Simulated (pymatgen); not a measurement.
# MgZn₂ seen with X-rays and with neutrons

MgZn₂, monoclinic, space group C2/m (No. 12), with a = 10.639 Å, b = 2.945 Å, c = 6.638 Å and β = 104.8° (computed by DFT). Both patterns were computed from this one structure by kinematic theory, for Cu Kα radiation (1.5418 Å) and neutrons of 2.41 Å (nuclear scattering alone). The axis Q = 4π sin θ/λ doesn’t depend on the wavelength, so lines of the same planes stand at the same place.

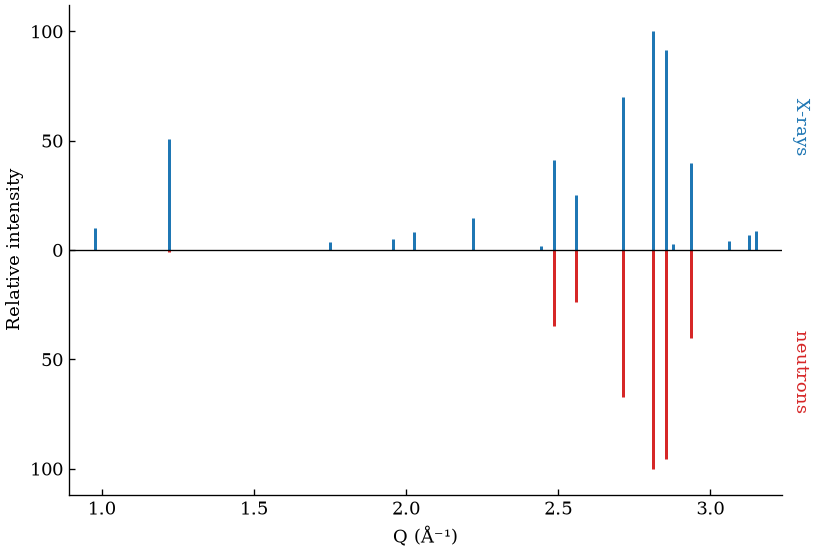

(310), at d = 2.234 Å, is the strongest line with both in the range shown. (200) goes from 51 % with X-rays to 1 % with neutrons. X-rays scatter from electrons, so Zn with 30 of them outweighs Mg with 12, and the atoms' scattering falls off towards high Q. Neutrons scatter from nuclei, without such a fall-off, and with scattering lengths that have nothing to do with the number of electrons: 5.7 fm for Zn and 5.4 fm for Mg. The X-ray pattern was computed with the atoms at rest, the neutron pattern with B factors of 0.8 to 1.4 Å². Both patterns are scaled to their strongest line in the range shown; lines under about 1 % are missing. The run says nothing on whether this crystal structure is the stable one.

Measured cost of the runs behind these results (pymatgen, MgZn2), all on 1 thread of Arm Neoverse V1, shared host:

| run | wall time |
| --- | --- |
| X-ray powder pattern | 1.7 s |
| neutron powder pattern | 1.5 s |
